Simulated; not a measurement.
**C: single-point calculation**

The run: single-point calculation of C (slab, 9 atoms in the cell). Method and program: DFT, PBEsol, plane waves, PAW, no spin polarisation.

The structure derives from a Materials Project entry. Figures and captions count atoms from 1; the log counts them from 0 in places.

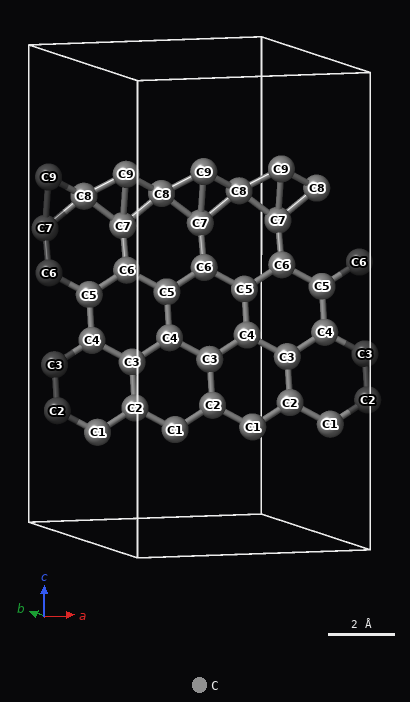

The input geometry (ball-and-stick view of the 3 repeat of the cell, with the vacuum cut short, seen slightly off an axis; neighbours outside the cell are drawn fainter; atoms are numbered from 1 in the order of the input).

Input:
```yaml
crystal:
  lattice:
    - [2.4588140219, 0.0, 0.0]
    - [-1.229407011, 8.7848638262, 0.0]
    - [0.0, 0.0, 25.8863084262]
  atoms:
    - { symbol: C, position: [0.039169795, 0.07833959, 0.3283589092] }
    - { symbol: C, position: [0.5489622438, 0.0979244875, 0.3549610355] }
    - { symbol: C, position: [0.5685471413, 0.1370942825, 0.4081652878] }
    - { symbol: C, position: [0.0783395901, 0.1566791801, 0.4347674139] }
    - { symbol: C, position: [0.0972474427, 0.1944951742, 0.4879605914] }
    - { symbol: C, position: [0.6071148499, 0.2142299516, 0.5146303768] }
    - { symbol: C, position: [0.6346219362, 0.2692377909, 0.5654057018] }
    - { symbol: C, position: [0.1342382092, 0.268491023, 0.6022993424] }
    - { symbol: C, position: [0.6100320171, 0.2200869497, 0.6290880084] }
basis:
  ecutwfc: 420
  xc_grid: 3
kpoints:
  mp_grid: { grid: [12, 4, 1], shift: [0.5, 0.5, 0.0] }
hamiltonian:
  xc: pbesol
scf:
  occupations: { method: gaussian, width: 0.1 }
output:
  forces: true
  eigenvalues: true
efield:
  axis: 3
  dipole_correction: true
  ramp_width: 0.04
```

Launch command:
```bash
dft run input.yaml --threads 1 --pin off --max-ram 2560MiB --backend cpu --events-out ev --progress --plain --runs-dir out
```

The program's output:
```
Warning: the atoms were moved onto the symmetric positions of the space group found under crystal.symmetry.tolerance 1.0e-5 (fractional; no operation is sought that the atoms, as they stand in a round, miss by more than twice it, and no atom is moved by as much as it), and the run uses the moved positions. Before a round's move an operation carried an atom to 4.76e-5 Å from where it should land, the largest such distance. Atom 8 (counting from 0) moved farthest, by 2.38e-5 Å; the longest move in fractions of the cell, of whichever atom, is 0.96 of the tolerance, in 1 round. To run the atoms as typed, lower crystal.symmetry.tolerance until the operations that they miss are no longer found, or set crystal.symmetry.detect: false (a key that needs symmetry detection or time reversal refuses this as the deck is read). The positions used, in the order of the run's atom list: position: [0.03916801839444447, 0.07833959, 0.3283589092]; position: [0.5489604671444444, 0.0979244875, 0.3549610355]; position: [0.5685453646444444, 0.1370942825, 0.4081652878]; position: [0.0783378134444445, 0.1566791801, 0.4347674139]; position: [0.09724581049444443, 0.1944951742, 0.4879605914]; position: [0.6071131991944444, 0.2142299516, 0.5146303768]; position: [0.6346171188444444, 0.2692377909, 0.5654057018]; position: [0.13424373489444438, 0.268491023, 0.6022993424]; position: [0.6100416982444444, 0.2200869497, 0.6290880084]; The lattice was moved too: crystal.lattice keeps the space group found at crystal.symmetry.tolerance 1.0e-5 only nearly: the operation that it misses by the most changes a squared length by the fraction 1.14e-11. The run uses the lattice that is a stretch of the typed one, with no rotation, onto the one that keeps every operation to a double's rounding (on a very oblique basis the stretch itself rounds by more); the deck's lattice vector that moved farthest moved by 2.52e-11 Å. To run the lattice as typed, set crystal.symmetry.detect: false, as for the atoms. crystal.lattice made exact, in Å and degrees: [[2.4588140219, 6.997306452822456e-12, 0.0], [-1.229407010975, 8.784863826196503, 0.0], [0.0, 0.0, 25.8863084262]]. Pasted over the deck's crystal.lattice, beside positions in fractional coordinates, it runs the same cell (given as lengths and angles, that cell in the form's own orientation, a rigid turn of the misfit's size from the one run here, for which a checkpoint.post_process_only pass over this run's state can be refused: where this run relaxes nothing, give such a pass this deck's own crystal.lattice, as typed; behind a relaxation, as crystal.lattice, the state's own cell, identity.cell in its checkpoint.json), and a matrix so pasted ends this notice, except on a very skew basis of the lattice, where the rounding of the pasted numbers themselves can read as a misfit: the cell is then moved again, and that move is told again. The lattice as run is in this notice's lattice.as_run_ang field (Run.prep()["deck_notices"] in Python, the deck_notice line of an events file, deck_notices of dft run --dry-run=json, or deck_notices in record.json in the deck's checkpoint.write directory).
Warning: crystal.symmetry: narrowed to the stabiliser of the k-point mesh — unitary ops 2 → 1; excluded 1 operation that carries a point of the 12×4×1 mesh (shift [0.5, 0.5, 0]) off the mesh (the run samples exactly the mesh kpoints.mp_grid names, as under crystal.symmetry.detect: false, and its converged state has the mesh's symmetry, not the crystal's; ε∞, the Born charges and the force constants of a linear response (`dielectric:` by the response, `phonons.method: dfpt`) are averaged over those of the crystal's operations that the state keeps within a tolerance, where `mesh_tensors`, `unaveraged_element` or `gamma_mean_max_change_ev_ang2` stands beside them; a row that `dielectric.field_direction` solves alone is averaged likewise, with nothing beside; a Γ-centred mesh of equal divisions is mapped onto itself by every operation and keeps the whole group, as does a half-shifted one under kpoints.further_shifts: images)
Engine: dft, aarch64-unknown-linux-gnu
Pseudopotentials: kind: paw
Pseudopotential: C, paw, valence charge 4, recommended cutoff 420 eV (normal), C.paw
Functional definition: PBEsol
  exchange = pbesol_x
  correlation = pbesol_c
Crystal: 9 atoms, lattice volume = 559.153 Å³
Basis set: ecut = 420 eV, 10839 PW (Γ), exchange–correlation on 54×180×540 points (27 copies of the dense FFT grid, shifted against one another)
Bands: 27, of which v1, the nominal top of the filled ones, is band 18 counted from 1 (17 counted from 0)
Symmetry: 1 space group operations
k-points: 24 of 48 (time reversal used)
Non-local potential: C, projectors of the file, l = 0: 2, l = 1: 2, l = 2: 1
PAW form: soft (Blöchl's): semilocal exchange-correlation on the pseudo side does not see the compensation charge
PAW frozen core: C, regenerated for the run's functional, and the local potential with it (the file was generated under x = pbe(κ = 0.804, μ = 0.2195149727645171), c = pbe(β = 0.06672455060314922))
PAW one-centre angular grid: C, 110 points (default); XC on 64 Gauss nodes
Initial density: superposition of atomic densities (neutral atoms: chi_scale 0, normalization atom), corrected by the library's trained network
Initial wavefunctions: pseudopotential atomic-orbital guess
Functional: x = pbesol(κ = 0.804, μ = 0.12345679012345678), c = pbesol(β = 0.046)
SCF iter   1: F=—  HF=-2210.328551 eV  |F-HF|=—  |Δ(HF+E_count)|=         —  Δρ=2.02e-2  dr2=1.10e1  ethr=1.77e-3  p=0.049 e·Å  D=1.59e-2 V/Å  ΔV_dip=-0.41 eV  dr2_dipole=2.81e0  V_vac-E_F(+/−)=5.77/6.18 eV  ⟨swp⟩=10.9  Hψ=4580  notcnv=0  defer=26
efield: sawtooth ramp at fractional position 0.9587 (placed from the atoms, in the widest stretch of the axis that holds none; the zero of the levels goes with the place), width 0.0400; the density the first Hamiltonian is built on has a dipole p = 0.049 e·Å; the dipole correction subtracts the counter field D = 1.59e-2 V/Å, which shifts the + side's vacuum level by -0.41 eV against the − side's; the planar-averaged density in the ramp window peaks in size at 8.9e-6 e/Å³
preconditioner: auto → Resta (q_TF=auto, 1.727 Å⁻¹)  ε∞=1.5  [insulator: Δε(μ)=0.683 eV  Ē_g=13.080 eV  σ=0.100 eV  W_gap=1.00  n_scr=54 (ndim 8)  ℏωp=9.4 eV  f_vac=0.780  D(μ)=0.00/eV (n_scr^D=0)  ε∞_Penn≈1.5  vacuum switching on, ρ_ref=1.2e-2 e/Å³]
SCF iter   2: F=—  HF=-2258.082160 eV  |F-HF|=—  |Δ(HF+E_count)|=    4.78e1  Δρ=1.03e-1  dr2=7.90e2  ethr=1.77e-3  p=1.862 e·Å  D=6.03e-1 V/Å  ΔV_dip=-15.60 eV  dr2_dipole=2.74e2  V_vac-E_F(+/−)=-0.12/15.48 eV  ⟨swp⟩=13.3  Hψ=3716  notcnv=0  defer=97  recentre
preconditioner: auto → LDOS  [insulator: Δε(μ)=0.113 eV  Ē_g=11.302 eV  σ=0.100 eV  W_gap=0.57  n_scr=54 (ndim 8)  ℏωp=8.9 eV  f_vac=0.784  D(μ)=1.20/eV (n_scr^D=4)  ε∞_Penn≈1.6  β→1.0]
SCF iter   3: F=—  HF=-2209.780801 eV  |F-HF|=—  |Δ(HF+E_count)|=    4.83e1  Δρ=1.39e-2  dr2=4.49e0  ethr=1.77e-3  p=0.132 e·Å  D=4.26e-2 V/Å  ΔV_dip=-1.10 eV  dr2_dipole=1.11e0  V_vac-E_F(+/−)=5.39/6.49 eV  ⟨swp⟩=5.3  Hψ=2423  notcnv=0  defer=84
SCF iter   4: F=—  HF=-2210.201976 eV  |F-HF|=—  |Δ(HF+E_count)|=   4.21e-1  Δρ=2.38e-2  dr2=1.88e1  ethr=1.77e-3  p=0.236 e·Å  D=7.64e-2 V/Å  ΔV_dip=-1.98 eV  dr2_dipole=5.56e0  V_vac-E_F(+/−)=4.70/6.68 eV  ⟨swp⟩=3.7  Hψ=1134  notcnv=0  defer=79  recentre
SCF iter   5: F=—  HF=-2210.051435 eV  |F-HF|=—  |Δ(HF+E_count)|=   1.51e-1  Δρ=1.74e-2  dr2=9.43e0  ethr=1.77e-3  p=0.026 e·Å  D=8.44e-3 V/Å  ΔV_dip=-0.22 eV  dr2_dipole=2.81e0  V_vac-E_F(+/−)=5.94/6.16 eV  ⟨swp⟩=3.2  Hψ=1179  notcnv=0  defer=86
SCF iter   6: F=—  HF=-2209.675451 eV  |F-HF|=—  |Δ(HF+E_count)|=   3.76e-1  Δρ=5.83e-3  dr2=4.08e-1  ethr=1.77e-3  p=0.092 e·Å  D=2.96e-2 V/Å  ΔV_dip=-0.77 eV  dr2_dipole=5.95e-2  V_vac-E_F(+/−)=5.57/6.33 eV  ⟨swp⟩=1.8  Hψ=818  notcnv=0  defer=86
SCF iter   7: F=—  HF=-2209.720696 eV  |F-HF|=—  |Δ(HF+E_count)|=   4.52e-2  Δρ=1.09e-2  dr2=3.71e0  ethr=1.13e-3  p=0.072 e·Å  D=2.32e-2 V/Å  ΔV_dip=-0.60 eV  dr2_dipole=1.08e0  V_vac-E_F(+/−)=5.64/6.24 eV  ⟨swp⟩=1.5  Hψ=742  notcnv=0  defer=85  recentre
SCF iter   8: F=—  HF=-2209.680818 eV  |F-HF|=—  |Δ(HF+E_count)|=   3.99e-2  Δρ=5.73e-3  dr2=1.46e0  ethr=1.13e-3  p=0.118 e·Å  D=3.82e-2 V/Å  ΔV_dip=-0.99 eV  dr2_dipole=4.78e-1  V_vac-E_F(+/−)=5.37/6.36 eV  ⟨swp⟩=1.7  Hψ=652  notcnv=0  defer=81
SCF iter   9: F=—  HF=-2209.662001 eV  |F-HF|=—  |Δ(HF+E_count)|=   1.88e-2  Δρ=3.77e-3  dr2=6.86e-1  ethr=1.13e-3  p=0.109 e·Å  D=3.52e-2 V/Å  ΔV_dip=-0.91 eV  dr2_dipole=2.32e-1  V_vac-E_F(+/−)=5.36/6.27 eV  ⟨swp⟩=1.8  Hψ=786  notcnv=0  defer=84
SCF iter  10: F=—  HF=-2209.662832 eV  |F-HF|=—  |Δ(HF+E_count)|=   8.31e-4  Δρ=4.72e-3  dr2=8.69e-1  ethr=1.13e-3  p=0.106 e·Å  D=3.45e-2 V/Å  ΔV_dip=-0.89 eV  dr2_dipole=2.78e-1  V_vac-E_F(+/−)=5.30/6.20 eV  ⟨swp⟩=1.7  Hψ=615  notcnv=0  defer=84
SCF iter  11: F=—  HF=-2209.652144 eV  |F-HF|=—  |Δ(HF+E_count)|=   1.07e-2  Δρ=2.66e-3  dr2=2.93e-1  ethr=1.13e-3  p=0.072 e·Å  D=2.34e-2 V/Å  ΔV_dip=-0.61 eV  dr2_dipole=9.06e-2  V_vac-E_F(+/−)=5.45/6.06 eV  ⟨swp⟩=1.2  Hψ=594  notcnv=0  defer=83
SCF iter  12: F=—  HF=-2209.649109 eV  |F-HF|=—  |Δ(HF+E_count)|=   3.04e-3  Δρ=1.02e-3  dr2=4.03e-2  ethr=8.14e-4  p=0.074 e·Å  D=2.40e-2 V/Å  ΔV_dip=-0.62 eV  dr2_dipole=1.19e-2  V_vac-E_F(+/−)=5.45/6.07 eV  ⟨swp⟩=1.0  Hψ=705  notcnv=0  defer=83
SCF iter  13: F=—  HF=-2209.648791 eV  |F-HF|=—  |Δ(HF+E_count)|=   3.18e-4  Δρ=5.71e-4  dr2=1.21e-2  ethr=1.12e-4  p=0.073 e·Å  D=2.36e-2 V/Å  ΔV_dip=-0.61 eV  dr2_dipole=3.57e-3  V_vac-E_F(+/−)=5.45/6.06 eV  ⟨swp⟩=1.0  Hψ=565  notcnv=0  defer=83
SCF iter  14: F=—  HF=-2209.648657 eV  |F-HF|=—  |Δ(HF+E_count)|=   1.34e-4  Δρ=7.86e-5  dr2=3.50e-5  ethr=3.37e-5  p=0.073 e·Å  D=2.37e-2 V/Å  ΔV_dip=-0.61 eV  dr2_dipole=4.67e-6  V_vac-E_F(+/−)=5.45/6.06 eV  ⟨swp⟩=1.0  Hψ=574  notcnv=0  defer=83
SCF iter  15: F=—  HF=-2209.648662 eV  |F-HF|=—  |Δ(HF+E_count)|=   4.92e-6  Δρ=3.65e-5  dr2=3.89e-5  ethr=9.71e-8  p=0.072 e·Å  D=2.34e-2 V/Å  ΔV_dip=-0.61 eV  dr2_dipole=1.25e-5  V_vac-E_F(+/−)=5.45/6.05 eV  ⟨swp⟩=2.5  Hψ=884  notcnv=0  defer=83
SCF iter  16: F=—  HF=-2209.648667 eV  |F-HF|=—  |Δ(HF+E_count)|=   5.48e-6  Δρ=1.90e-5  dr2=6.65e-6  ethr=9.71e-8  p=0.073 e·Å  D=2.35e-2 V/Å  ΔV_dip=-0.61 eV  dr2_dipole=1.64e-6  V_vac-E_F(+/−)=5.45/6.05 eV  ⟨swp⟩=1.0  Hψ=565  notcnv=0  defer=83
SCF iter  17: F=—  HF=-2209.648669 eV  |F-HF|=—  |Δ(HF+E_count)|=   1.40e-6  Δρ=7.78e-6  dr2=5.06e-7  ethr=1.85e-8  p=0.073 e·Å  D=2.35e-2 V/Å  ΔV_dip=-0.61 eV  dr2_dipole=2.05e-8  V_vac-E_F(+/−)=5.45/6.05 eV  ⟨swp⟩=1.0  Hψ=569  notcnv=0  defer=83
SCF iter  18: F=—  HF=-2209.648669 eV  |F-HF|=—  |Δ(HF+E_count)|=   6.65e-7  Δρ=5.07e-6  dr2=3.65e-7  ethr=1.40e-9  p=0.073 e·Å  D=2.35e-2 V/Å  ΔV_dip=-0.61 eV  dr2_dipole=3.71e-8  V_vac-E_F(+/−)=5.45/6.05 eV  ⟨swp⟩=2.2  Hψ=844  notcnv=0  defer=83
SCF iter  19: F=—  HF=-2209.648669 eV  |F-HF|=—  |Δ(HF+E_count)|=   1.56e-7  Δρ=2.89e-6  dr2=1.63e-7  ethr=1.01e-9  p=0.073 e·Å  D=2.35e-2 V/Å  ΔV_dip=-0.61 eV  dr2_dipole=2.23e-8  V_vac-E_F(+/−)=5.45/6.05 eV  ⟨swp⟩=1.0  Hψ=565  notcnv=0  defer=83
SCF iter  20: F=-2209.648669 eV  HF=-2209.648669 eV  |F-HF|=3.03e-8  |Δ(HF+E_count)|=   1.20e-7  Δρ=9.75e-7  dr2=1.25e-8  ethr=2.78e-10  p=0.073 e·Å  D=2.35e-2 V/Å  ΔV_dip=-0.61 eV  dr2_dipole=4.58e-10  V_vac-E_F(+/−)=5.45/6.05 eV  ⟨swp⟩=22.5  Hψ=4364  notcnv=0
SCF 1 converged in 20 iterations: F = -2209.648669 eV  dr2 = 1.25e-8
  greatest PAW one-centre occupation: 0.726 electrons in one spin orbital (limit 2), on the C atom at site 8 (counted from 0), in its partial waves of l = 0
```

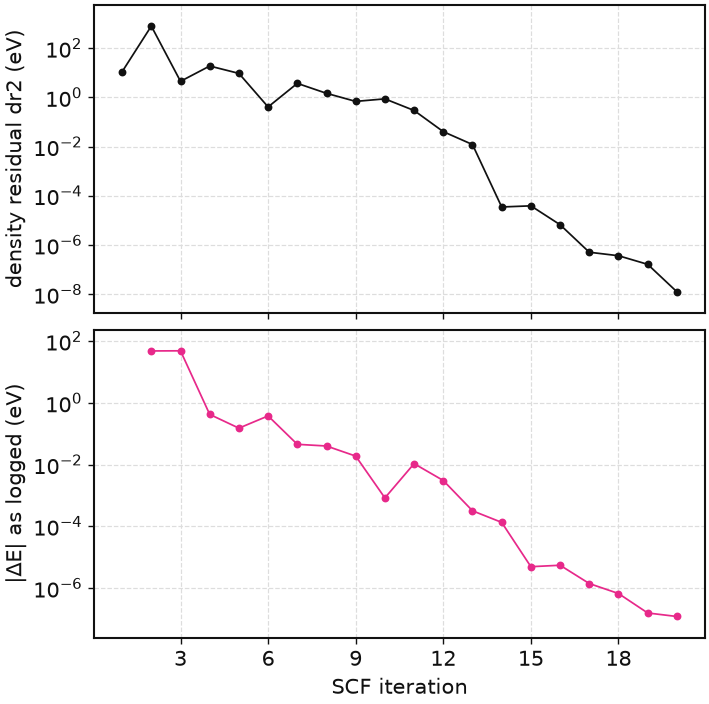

Convergence of the self-consistent field: density residual dr2 and size of the energy change against the SCF iteration. The residual falls unevenly and jumps up by a factor of two or more 3 times on the way down.

```
SCF converged after 20 iterations
Free energy (F): -2209.648669 eV
Harris-Foulkes:  -2209.648669 eV  (|F-HF|=3.03e-8)
Internal energy: -2209.604436 eV  (E = F + TS)
E sigma→0 (E₀):  -2209.626553 eV
Entropy (-TS):   -0.044233 eV (-4.915 meV/atom)
Fermi energy:    -3.743211 eV
Dipole field:    D = 0.023499 V/Å  (p = 0.072614 e·Å, saw-weighted, corrected)
Work function:   Φ+ = 5.4461 eV   Φ− = 6.0544 eV
Levels:          The Fermi level and band energies are counted from a zero that moves with the ramp; work functions are not
--- Per-component energies (eV) ---
  E_band       = -450.830032
  E_kinetic    = 799.864444
  E_local      = -14651.460261  (includes V_loc(G=0)·N_el)
  E_nonlocal   = 247.082173
  E_hartree    = 6868.759935
  E_xc         = -422.651708
  E_vxc        = -524.688646  (∫ρ·V_xc dr)
  E_paw        = -856.626403  (= ΣΔE_a)
  E_vpaw       = -59.111363  (= ΣTr[D̂ρ^β])
  E_aug_tail   = 0.000068  (compensation charges beyond the density's cutoff)
  E_efield     = 0.000853  (sawtooth field / dipole correction)
  E_vefield    = -0.039964  (∫n·V_field dr)
  E_ewald      = 5805.236558
  E_core_change = 0.189905  (= ΣΔE_core)
  E_smearing   = -0.044233  (= −TS)
  E_closure    = -0.000000  (closes the sum)
  Σ components = -2209.648669   (vs F -2209.648669, Δ=0.00e0)
--- Forces (eV/Å), atoms counted from 1 ---
  atom   1  C     -0.00001056     0.34055653     1.53559397
  atom   2  C      0.00001710    -0.52261699    -2.29417707
  atom   3  C     -0.00001567     0.20701997     0.74003194
  atom   4  C      0.00000835    -0.05927610     0.02900674
  atom   5  C     -0.00000931     0.07529067     0.02483705
  atom   6  C      0.00000706     0.04723806    -0.18868662
  atom   7  C      0.00000258    -0.35981961     0.56354039
  atom   8  C      0.00001721     0.16317289    -0.02661372
  atom   9  C     -0.00001603     0.10846469    -0.38353147
  max |Σ_I F_I| component: 3.01e-5 eV/Å
--- Band table (eV; the first three rows and the last of 24) ---
  k-point 0: bands = ["-24.3313", "-22.8038", "-21.3832", "-19.3140", "-16.6606", "-13.8920", "-11.8860", "-11.2909", "-10.9507", "-10.4813", "-9.8820", "-9.2464", "-8.6510", "-8.6258", "-7.2252", "-7.1178", "-5.1515", "-3.7140", "-2.6443", "-1.3776", "-0.3788", "0.2613", "0.7780", "1.3766", "1.5692", "1.7395", "1.8967"]
  k-point 1: bands = ["-24.3313", "-22.8038", "-21.3832", "-19.3140", "-16.6606", "-13.8920", "-11.8860", "-11.2910", "-10.9507", "-10.4814", "-9.8820", "-9.2464", "-8.6511", "-8.6258", "-7.2253", "-7.1180", "-5.1509", "-3.7136", "-2.6434", "-1.3766", "-0.3021", "0.5242", "0.8947", "1.0093", "1.4639", "1.6414", "1.9230"]
  k-point 2: bands = ["-24.3313", "-22.8038", "-21.3832", "-19.3140", "-16.6606", "-13.8920", "-11.8860", "-11.2910", "-10.9507", "-10.4814", "-9.8820", "-9.2464", "-8.6510", "-8.6258", "-7.2253", "-7.1180", "-5.1510", "-3.7136", "-2.6435", "-1.3767", "-0.3123", "0.4618", "0.8811", "1.1023", "1.4823", "1.6318", "1.8970"]
  k-point 23: bands = ["-21.3527", "-19.3175", "-18.3996", "-17.9543", "-17.8135", "-16.3763", "-15.7556", "-14.5641", "-13.4510", "-12.1166", "-11.2175", "-10.6691", "-7.9070", "-7.2420", "-6.6983", "-5.9428", "-5.1854", "-4.0419", "-3.8271", "-3.0169", "-2.1055", "-1.6799", "-0.6204", "1.7304", "3.0495", "4.9642", "5.1920"]
```

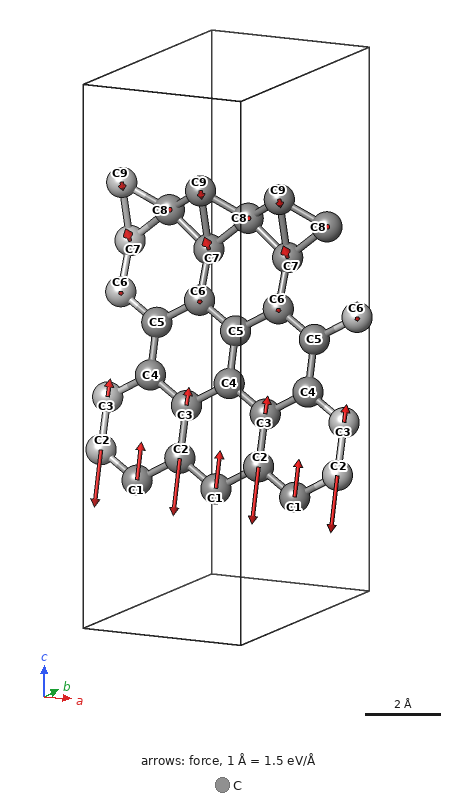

Forces on the atoms as red arrows (ball-and-stick view of the 2 repeat of the cell, with the vacuum cut short, seen slightly off an axis; neighbours outside the cell are drawn fainter; atoms are numbered from 1 in the order of the input); the smallest are left out. The largest act on C2 (2.35 eV/Å); C1 (1.57 eV/Å); C3 (0.77 eV/Å). The geometry is not a stationary point of this energy.

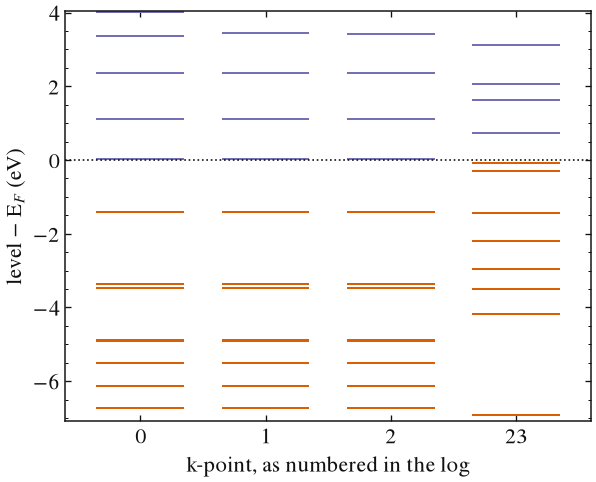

Kohn–Sham levels near the Fermi level (dotted) at the few k-points that the log prints; levels within 0.02 eV of each other stand side by side. The system is metallic on the full mesh.

Results in brief:

| quantity | value |
| --- | --- |
| outcome | converged |
| electrons treated | 36 |
| free energy | −2209.6487 eV |
| Fermi energy | −3.743 eV |
| gap on the k-point mesh | none (metallic) |
| largest force (length of the vector) | 2.353 eV/Å |
| hardware | 1 thread of Arm Neoverse V1, 24 GiB of memory available, shared host |
| wall time | 61 s |
| peak memory | 0.77 GiB |

Settings chosen away from the usual ones: kpoints.mp_grid.shift set to [0.5, 0.5, 0.0]; basis.xc_grid set to 3. Notes on the run: the structure was made exactly symmetric; the k-point mesh lowers the symmetry that the run can use.
